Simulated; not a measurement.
# Mode Grüneisen parameters of Ta

Ta (space group Im3̄m, No. 229), a = 3.254 Å. Phonons computed with LDA by density-functional perturbation theory on 4 × 4 × 4 wavevectors (a plane-wave cutoff of 420 eV and 20 × 20 × 20 k-points).

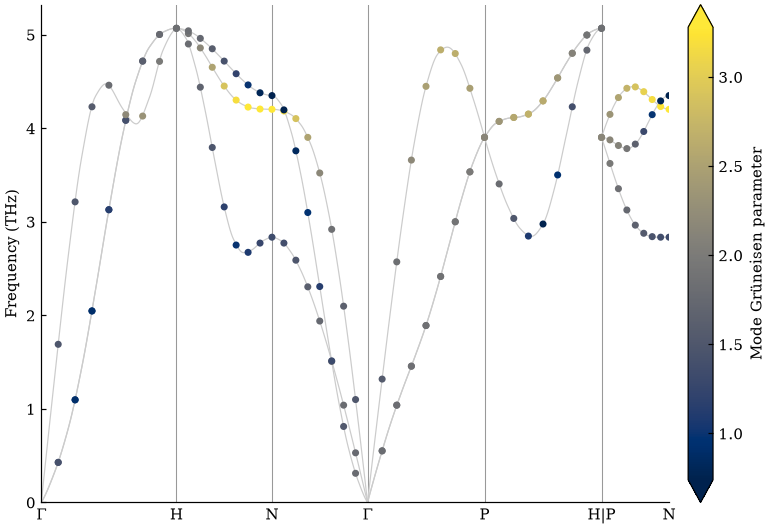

The Grüneisen parameter of a mode, −d ln ω / d ln V, tells how its frequency responds to a change of volume; here it comes from phonons at 98.5 and 101.5 % of the volume. Apart from Γ itself it runs on this path from 0.71 (at N, 4.35 THz) to 3.30 (between N and H, about 25 % of the way from N, 4.23 THz). All the modes shown soften when the crystal expands.

Cost of the run (DFPT phonons, LDA, Ta, 1 atom, k-mesh 20×20×20, cutoff 420 eV, q-mesh 4×4×4): 59 s of wall time on 8 threads of Arm Neoverse V2, shared host.
